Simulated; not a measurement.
# Geometry relaxation, with input and output: AlNi3 (part 1 of 2)

- system: AlNi3 (Pm-3m, 12 atoms in the cell)
- method: DFT PBEsol, scalar-relativistic, plane waves, PAW, spin-polarised

The structure derives from a Materials Project entry. It belongs to a series of runs on one base structure; here: 0 of 3 Al sites taken by Sb, cell and atoms relaxed. Figures and captions count atoms from 1; the log counts them from 0 in places.

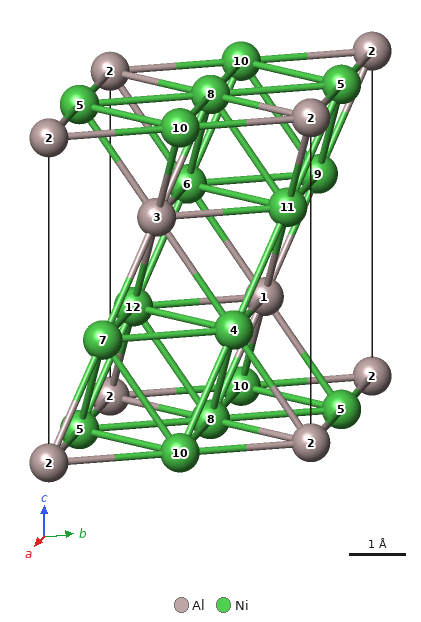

*The input geometry (ball-and-stick view of the cell of the calculation, seen slightly off an axis; atoms are numbered from 1 in the order of the input). An atom can appear more than once, as a periodic image.*

Near neighbours in the periodic cell (some may lie outside the picture): Al has 12 Ni at 2.49 Å; Ni has 4 Al at 2.49 Å and 8 Ni at 2.49 Å.

## Input
```yaml
crystal:
  lattice:
    - [0.0, -3.5190923309, 3.5190923309]
    - [-3.5190923309, 3.5190923309, 0.0]
    - [-3.5190923309, -3.5190923309, -3.5190923309]
  atoms:
    - { symbol: Al, position: [0.3333333333, 0.6666666667, 0.3333333333] }
    - { symbol: Al, position: [0.0, 0.0, 1.0] }
    - { symbol: Al, position: [0.6666666667, 0.3333333333, 0.6666666667] }
    - { symbol: Ni, position: [0.8333333333, 0.6666666667, 0.3333333333], spin: 0.28 }
    - { symbol: Ni, position: [0.5, 1.0, 0.0], spin: 0.28 }
    - { symbol: Ni, position: [0.1666666667, 0.3333333333, 0.6666666667], spin: 0.28 }
    - { symbol: Ni, position: [0.8333333333, 0.1666666667, 0.3333333333], spin: 0.28 }
    - { symbol: Ni, position: [0.5, 0.5, 0.0], spin: 0.28 }
    - { symbol: Ni, position: [0.1666666667, 0.8333333333, 0.6666666667], spin: 0.28 }
    - { symbol: Ni, position: [0.0, 0.5, 0.0], spin: 0.28 }
    - { symbol: Ni, position: [0.6666666667, 0.8333333333, 0.6666666667], spin: 0.28 }
    - { symbol: Ni, position: [0.3333333333, 0.1666666667, 0.3333333333], spin: 0.28 }
basis:
  ecutwfc: 420
kpoints:
  mp_grid: { grid: [12, 12, 6] }
hamiltonian:
  xc: pbesol
scf:
  occupations: { method: gaussian, width: 0.1 }
output:
  forces: true
  stress: true
  eigenvalues: true
  populations: true
magnetization:
  spin_polarized: true
relax:
  adjacent_minimum: "off"
  f_tol: 0.015
  max_steps: 60
  cell: { stress_tol: 0.15 }
```

Run as:
```bash
dft run input.yaml --threads 2 --pin off --max-ram 5120MiB --backend cpu --events-out ev --progress --plain --runs-dir out
```

## Output
```
Engine: dft, x86_64-unknown-linux-gnu
Pseudopotentials: kind: paw
Pseudopotential: Al, paw, valence charge 3, recommended cutoff 420 eV (normal), Al.paw
Pseudopotential: Ni, paw, valence charge 18, recommended cutoff 420 eV (normal), Ni.paw
Functional definition: PBEsol
  exchange = pbesol_x
  correlation = pbesol_c
Crystal: 12 atoms, lattice volume = 130.741 Å³
Basis set: ecut = 420 eV, 2559 PW (Γ), exchange–correlation on 72×72×90 points (8 copies of the dense FFT grid, shifted against one another)
Bands: 105, of which v1, the nominal top of the filled ones, is band 86 counted from 1 (85 counted from 0)
Symmetry: 36 space group operations
Space group: Pm-3m (ITA 221), of the structure as read, at distance tolerance 5.1e-5 Å
Magnetic group: BNS 221.92 (UNI 1594), of the structure as read, at distance tolerance 5.1e-5 Å
k-points: 100 of 864
Non-local potential: Al, projectors of the file, l = 0: 2, l = 1: 2, l = 2: 1
Non-local potential: Ni, projectors of the file, l = 0: 3, l = 1: 2, l = 2: 3, l = 3: 1
PAW form: soft (Blöchl's): semilocal exchange-correlation on the pseudo side does not see the compensation charge
PAW frozen core: Al, regenerated for the run's functional, and the local potential with it (the file was generated under x = pbe(κ = 0.804, μ = 0.2195149727645171), c = pbe(β = 0.06672455060314922))
PAW frozen core: Ni, regenerated for the run's functional, and the local potential with it (the file was generated under x = pbe(κ = 0.804, μ = 0.2195149727645171), c = pbe(β = 0.06672455060314922))
PAW one-centre angular grid: Al, 110 points (default); XC on 64 Gauss nodes
PAW one-centre angular grid: Ni, 590 points (default); XC on 64 Gauss nodes
Initial density: superposition of atomic densities (chi_scale 0.1, normalization cell)
Starting moments: Σ|m| = 2.52 μB on 9 of 12 sites
Initial wavefunctions: pseudopotential atomic-orbital guess
Functional: x = pbesol(κ = 0.804, μ = 0.12345679012345678), c = pbesol(β = 0.046)
SCF iter   1: F=—  HF=-53816.232681 eV  |F-HF|=—  |Δ(HF+E_count)|=         —  Δρ=5.97e-2 (↑5.10e-2 ↓5.97e-2)  dr2=8.75e0  dr2_m=4.94e-2  M=2.097 μB ∫|m|=2.521 μB  β_m=0.30  ethr=3.10e-3  ⟨swp⟩=5.0  Hψ=72610  notcnv=0  defer=406
Mixer restart at iter 1: flushing history
preconditioner: auto → Kerker (q_TF=auto, 2.853 Å⁻¹)  [metal: Δε(μ)=0.003 eV  Ē_g=7.185 eV  σ=0.100 eV  W_gap=0.02  n_scr=52 (ndim 8)  ℏωp=32.3 eV  f_vac=0.000  D(μ)=9.83/eV (n_scr^D=108)]
spin=Collinear: Kerker preconditioning applied to the charge; magnetization (m = ρ↑ − ρ↓) channel mixes plain (no charge-response kernel on spin).
SCF iter   2: F=—  HF=-53813.443657 eV  |F-HF|=—  |Δ(HF+E_count)|=    2.79e0  Δρ=2.09e-2 (↑2.09e-2 ↓1.95e-2)  dr2=1.08e0  dr2_m=5.59e-2  M=2.358 μB ∫|m|=2.686 μB  β_m=0.29  ethr=3.10e-3  ⟨swp⟩=2.1  Hψ=33935  notcnv=0  defer=2327
SCF iter   3: F=—  HF=-53816.656053 eV  |F-HF|=—  |Δ(HF+E_count)|=    3.21e0  Δρ=1.86e-2 (↑1.86e-2 ↓1.57e-2)  dr2=1.07e0  dr2_m=4.05e-2  M=2.368 μB ∫|m|=2.729 μB  β_m=0.56  ethr=6.31e-4  ⟨swp⟩=3.0  Hψ=33768  notcnv=0  defer=2330
SCF iter   4: F=—  HF=-53822.651339 eV  |F-HF|=—  |Δ(HF+E_count)|=    6.00e0  Δρ=2.18e-2 (↑2.18e-2 ↓2.06e-2)  dr2=2.06e0  dr2_m=3.01e-3  M=2.260 μB ∫|m|=2.724 μB  β_m=0.62  ethr=6.28e-4  ⟨swp⟩=2.0  Hψ=32175  notcnv=0  defer=2329
SCF iter   5: F=—  HF=-53823.643702 eV  |F-HF|=—  |Δ(HF+E_count)|=   9.92e-1  Δρ=4.38e-3 (↑3.51e-3 ↓4.38e-3)  dr2=1.18e-1  dr2_m=1.24e-3  M=2.124 μB ∫|m|=2.598 μB  β_m=0.87  ethr=6.28e-4  ⟨swp⟩=2.4  Hψ=35033  notcnv=0  defer=2352
SCF iter   6: F=—  HF=-53823.744576 eV  |F-HF|=—  |Δ(HF+E_count)|=         —  Δρ=5.51e-3 (↑5.51e-3 ↓4.68e-3)  dr2=7.55e-2  dr2_m=2.66e-4  M=2.066 μB ∫|m|=2.549 μB  β_m=0.87  ethr=6.90e-5  ⟨swp⟩=2.0  Hψ=32464  notcnv=0  defer=2352
Mixer restart at iter 6: flushing history
SCF iter   7: F=—  HF=-53823.795334 eV  |F-HF|=—  |Δ(HF+E_count)|=   5.08e-2  Δρ=6.12e-3 (↑5.10e-3 ↓6.12e-3)  dr2=8.00e-2  dr2_m=3.63e-4  M=2.035 μB ∫|m|=2.514 μB  β_m=0.56  ethr=4.41e-5  ⟨swp⟩=2.0  Hψ=41037  notcnv=0  defer=2353
SCF iter   8: F=—  HF=-53823.757970 eV  |F-HF|=—  |Δ(HF+E_count)|=   3.74e-2  Δρ=1.33e-3 (↑1.14e-3 ↓1.33e-3)  dr2=5.63e-3  dr2_m=1.46e-5  M=2.072 μB ∫|m|=2.552 μB  β_m=0.68  ethr=4.41e-5  ⟨swp⟩=2.0  Hψ=31478  notcnv=0  defer=2351
SCF iter   9: F=—  HF=-53823.758981 eV  |F-HF|=—  |Δ(HF+E_count)|=   1.01e-3  Δρ=2.49e-4 (↑2.49e-4 ↓2.08e-4)  dr2=9.12e-5  dr2_m=1.69e-5  M=2.077 μB ∫|m|=2.557 μB  β_m=0.84  ethr=3.29e-6  ⟨swp⟩=2.0  Hψ=29360  notcnv=0  defer=2353
SCF iter  10: F=—  HF=-53823.759034 eV  |F-HF|=—  |Δ(HF+E_count)|=   5.33e-5  Δρ=6.53e-5 (↑6.53e-5 ↓5.75e-5)  dr2=1.14e-5  dr2_m=4.31e-7  M=2.076 μB ∫|m|=2.557 μB  β_m=0.92  ethr=5.34e-8  ⟨swp⟩=2.0  Hψ=34922  notcnv=0  defer=2353
SCF iter  11: F=—  HF=-53823.759033 eV  |F-HF|=—  |Δ(HF+E_count)|=   4.21e-7  Δρ=3.17e-5 (↑1.34e-5 ↓3.17e-5)  dr2=1.72e-6  dr2_m=1.54e-7  M=2.077 μB ∫|m|=2.558 μB  β_m=0.96  ethr=6.68e-9  ⟨swp⟩=2.0  Hψ=33142  notcnv=0  defer=2353
SCF iter  12: F=—  HF=-53823.759033 eV  |F-HF|=—  |Δ(HF+E_count)|=   2.75e-8  Δρ=2.94e-6 (↑2.09e-6 ↓2.94e-6)  dr2=1.54e-8  dr2_m=2.02e-9  M=2.077 μB ∫|m|=2.558 μB  β_m=0.98  ethr=1.00e-9  ⟨swp⟩=2.0  Hψ=28726  notcnv=0  defer=2353
SCF iter  13: F=-53823.759033 eV  HF=-53823.759033 eV  |F-HF|=2.04e-8  |Δ(HF+E_count)|=   1.96e-9  Δρ=3.09e-6 (↑2.16e-6 ↓3.09e-6)  dr2=2.62e-8  dr2_m=3.17e-10  M=2.077 μB ∫|m|=2.559 μB  ethr=9.03e-12  ⟨swp⟩=7.9  Hψ=92721  notcnv=0
SCF 1 converged in 13 iterations: F = -53823.759033 eV  dr2 = 2.62e-8
  greatest PAW one-centre occupation: 1.001 electrons in one spin orbital (limit 2), on the Ni atom at site 11 (counted from 0), in its partial waves of l = 1
relax step   1: F+E_penalty+E_count = -53823.75903336 eV  Δ(F+E_penalty+E_count) = +0.000e0 eV  max|allowed force component| = 7.315e-27 eV/Å  Δτ_max = 0.0000 Å  P = +0.010 GPa  Ω = 130.741 Å³  (13 SCF iters, dr2 threshold 1.00e-7 eV, accepted)
Initial density: handed on by an earlier stage of this run
Starting moments: Σ|m| = 2.52 μB on 9 of 12 sites; this step starts from the density that it was given
Initial wavefunctions: pseudopotential atomic-orbital guess (no wavefunctions were taken with the density)
iter 1 solved again at ethr=1.41e-8 eV; its pass at ethr=3.10e-3 eV (dr2=2.41e-5 eV) is discarded
SCF iter   1: F=—  HF=-53823.759033 eV  |F-HF|=—  |Δ(HF+E_count)|=         —  Δρ=1.26e-6 (↑1.17e-6 ↓1.26e-6)  dr2=5.91e-9  dr2_m=1.29e-11  M=2.077 μB ∫|m|=2.559 μB  β_m=0.65  ethr=1.41e-8  ⟨swp⟩=4.0  Hψ=136453  notcnv=0
preconditioner: auto → Kerker (q_TF=auto, 2.005 Å⁻¹)  [metal: Δε(μ)=0.002 eV  Ē_g=7.645 eV  σ=0.100 eV  W_gap=0.01  n_scr=20 (ndim 8)  ℏωp=32.3 eV  f_vac=0.000  D(μ)=10.42/eV (n_scr^D=108)]
spin=Collinear: Kerker preconditioning applied to the charge; magnetization (m = ρ↑ − ρ↓) channel mixes plain (no charge-response kernel on spin).
SCF iter   2: F=—  HF=-53823.759033 eV  |F-HF|=—  |Δ(HF+E_count)|=   6.32e-7  Δρ=9.56e-7 (↑9.56e-7 ↓8.24e-7)  dr2=1.59e-9  dr2_m=9.10e-12  M=2.077 μB ∫|m|=2.559 μB  β_m=0.38  ethr=3.46e-12  ⟨swp⟩=2.7  Hψ=40995  notcnv=0
SCF iter   3: F=—  HF=-53823.759033 eV  |F-HF|=—  |Δ(HF+E_count)|=   1.15e-9  Δρ=4.51e-7 (↑2.76e-7 ↓4.51e-7)  dr2=6.59e-10  dr2_m=1.73e-11  M=2.077 μB ∫|m|=2.559 μB  β_m=0.49  ethr=1.00e-12  ⟨swp⟩=2.0  Hψ=35311  notcnv=0
SCF iter   4: F=-53823.759033 eV  HF=-53823.759033 eV  |F-HF|=6.33e-10  |Δ(HF+E_count)|=  2.69e-10  Δρ=5.50e-7 (↑2.95e-7 ↓5.50e-7)  dr2=7.37e-10  dr2_m=2.25e-11  M=2.077 μB ∫|m|=2.559 μB  ethr=1.00e-12  ⟨swp⟩=2.7  Hψ=63869  notcnv=0
SCF 2 converged in 4 iterations: F = -53823.759033 eV  dr2 = 7.37e-10
  greatest PAW one-centre occupation: 1.001 electrons in one spin orbital (limit 2), on the Ni atom at site 8 (counted from 0), in its partial waves of l = 1
relax step   2: F+E_penalty+E_count = -53823.75903337 eV  Δ(F+E_penalty+E_count) = -1.645e-8 eV  max|allowed force component| = 2.107e-27 eV/Å  Δτ_max = 0.0000 Å  P = +0.010 GPa  Ω = 130.741 Å³  stress off target by 1.10e-2 GPa  SCF on the basis re-selected at this cell (its energy is not comparable with the rows above)  (4 SCF iters)
```

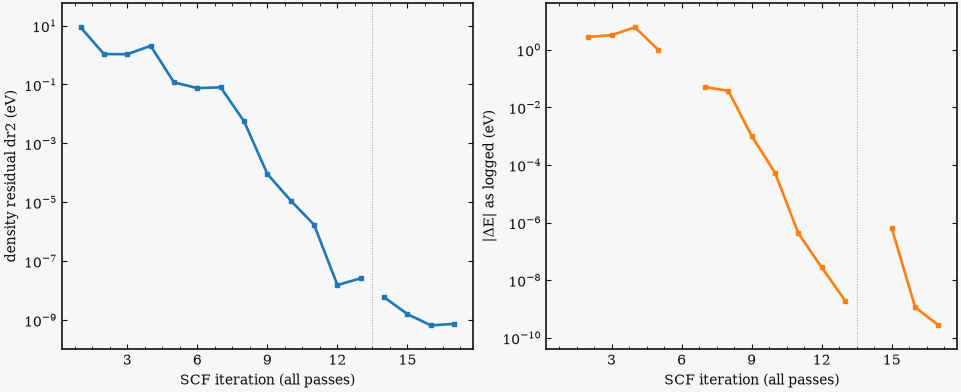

*Convergence of the self-consistent field: density residual dr2 and size of the energy change against the SCF iteration. The dotted lines part the SCF passes of the relaxation: geometry steps, rejected trials and re-solves on a re-selected basis.*

The passes take 13 and 4 iterations.

```
basis re-selected at this cell: Δ(F+E_penalty+E_count) = -1.645e-8 eV, ΔP = -0.000 GPa vs the last step (what re-selecting the basis moved, of the pressure what is left beyond the Pulay correction that the steps carried, after the strain that the cell walked since its last selection, with what the two solves' SCF thresholds leave and, on support functions, any second-order correction that the steps lacked; it is no measure of the basis error at this ecutwfc). This SCF's stress stands 1.10e-2 GPa from its target on what of the cell is left free (relax.cell.stress_tol is 1.50e-1 GPa) and its largest allowed force component is 2.11e-27 eV/Å (relax.f_tol is 1.50e-2 eV/Å): within both
SCF converged after 4 iterations
Magnetization: 2.0774 μB (86.5387 up, 84.4613 down)
Absolute magnetization: 2.5602 μB (∫|ρ↑−ρ↓|, with the PAW one-centre terms)
Spin contamination: 0.0250 ħ² per cell (⟨S²⟩ above its minimum at these occupations)
Per-site moments (μB) at R_I (Å): [(-0.015145557867290134, 1.0264542959553973), (-0.015145557867290051, 1.0264542959553973), (-0.01514555786729001, 1.0264542959553973), (0.25465900084146736, 1.0264542959553973), (0.25465900084146753, 1.0264542959553973), (0.2546590008414674, 1.0264542959553973), (0.25465900084146764, 1.0264542959553973), (0.25465900084146775, 1.0264542959553973), (0.2546590008414678, 1.0264542959553973), (0.2546590008414675, 1.0264542959553973), (0.2546590008414677, 1.0264542959553973), (0.25465900084146736, 1.0264542959553973)]
Free energy (F): -53823.759033 eV
Harris-Foulkes:  -53823.759033 eV  (|F-HF|=6.33e-10)
Internal energy: -53823.706925 eV  (E = F + TS)
E sigma→0 (E₀):  -53823.732979 eV
Entropy (-TS):   -0.052109 eV (-4.342 meV/atom)
Fermi energy:    16.375323 eV
--- Per-component energies (eV) ---
  E_band       = -2706.251937
  E_kinetic    = 2640.630071
  E_local      = -35549.887119  (includes V_loc(G=0)·N_el)
  E_nonlocal   = 5758.714843
  E_hartree    = 15129.777437
  E_xc         = -889.141246
  E_vxc        = -1085.344194  (∫ρ·V_xc dr)
  E_paw        = -15722.765518  (= ΣΔE_a)
  E_vpaw       = -4729.918594  (= ΣTr[D̂ρ^β])
  E_aug_tail   = 0.004756  (compensation charges beyond the density's cutoff)
  E_ewald      = -25192.873165
  E_core_change = 1.833017  (= ΣΔE_core)
  E_smearing   = -0.052109  (= −TS)
  E_closure    = 0.000000  (closes the sum)
  Σ components = -53823.759033   (vs F -53823.759033, Δ=0.00e0)
--- Forces (eV/Å), atoms counted from 1 ---
  atom   1  Al    -0.00000000    -0.00000000     0.00000000
  atom   2  Al    -0.00000000     0.00000000     0.00000000
  atom   3  Al     0.00000000     0.00000000    -0.00000000
  atom   4  Ni     0.00000000    -0.00000000    -0.00000000
  atom   5  Ni     0.00000000    -0.00000000     0.00000000
  atom   6  Ni     0.00000000     0.00000000    -0.00000000
  atom   7  Ni     0.00000000     0.00000000     0.00000000
  atom   8  Ni     0.00000000     0.00000000     0.00000000
  atom   9  Ni     0.00000000    -0.00000000    -0.00000000
  atom  10  Ni     0.00000000     0.00000000     0.00000000
  atom  11  Ni     0.00000000    -0.00000000    -0.00000000
  atom  12  Ni     0.00000000     0.00000000     0.00000000
  max |Σ_I F_I| component: 4.56e-27 eV/Å
```

Time and hardware: the PBEsol cell relaxation behind this (12 atoms in its input) took 89 s on 2 threads of AMD EPYC 9R45 (Zen 5), with a peak memory of 2 GiB. The host was shared, and the program was a development build.
